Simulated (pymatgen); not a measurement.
# X-ray and neutron powder patterns of Zn₂As₂O₇

Zn₂As₂O₇ in the monoclinic space group C2/m, a = 6.759 Å, b = 8.630 Å, c = 4.863 Å and β = 104.5° (computed by DFT). Both patterns were computed from this one structure by kinematic theory, for Co Kα radiation (1.7903 Å) and neutrons of 1.909 Å (nuclear scattering alone). The axis Q = 4π sin θ/λ doesn’t depend on the wavelength, so lines of the same planes stand at the same place.

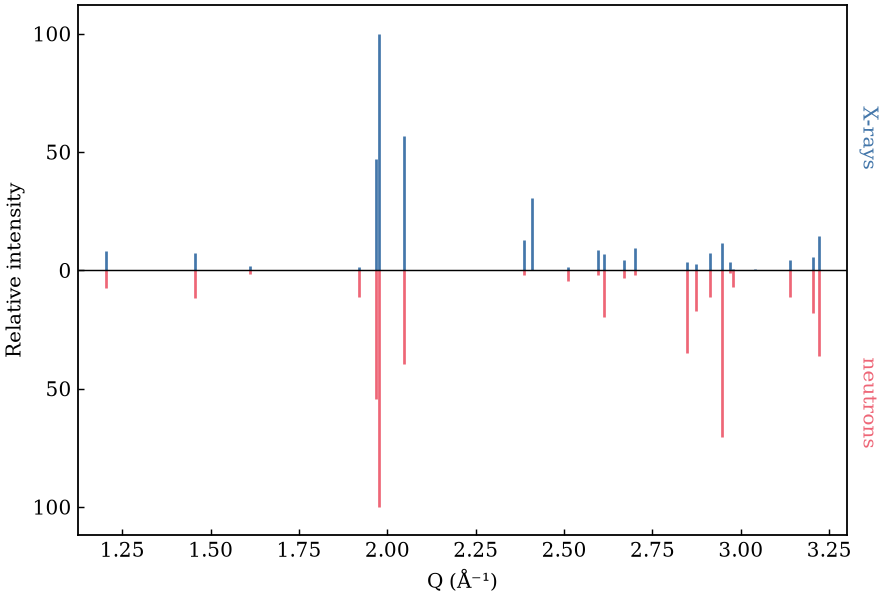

(021), at d = 3.181 Å, is the strongest line with both in the range shown. (311̄) goes from 11 % with X-rays to 70 % with neutrons. X-rays scatter from electrons, so As with 33 of them outweighs O with 8, and the atoms' scattering falls off towards high Q. Neutrons scatter from nuclei, without such a fall-off, and with scattering lengths that have nothing to do with the number of electrons: 6.6 fm for As, 5.7 fm for Zn and 5.8 fm for O. The X-ray pattern was computed with B factors of 1.6 to 2.0 Å², the neutron pattern with B factors of 0.2 to 0.5 Å². Both patterns are scaled to their strongest line in the range shown; lines under about 0.5 % are missing. The run says nothing on whether this crystal structure is the stable one.

Run times and hardware (pymatgen, Zn2As2O7), all on 1 thread of Arm Neoverse V1, shared host:

| run | wall time |
| --- | --- |
| X-ray powder pattern | 1.4 s |
| neutron powder pattern | 1.4 s |
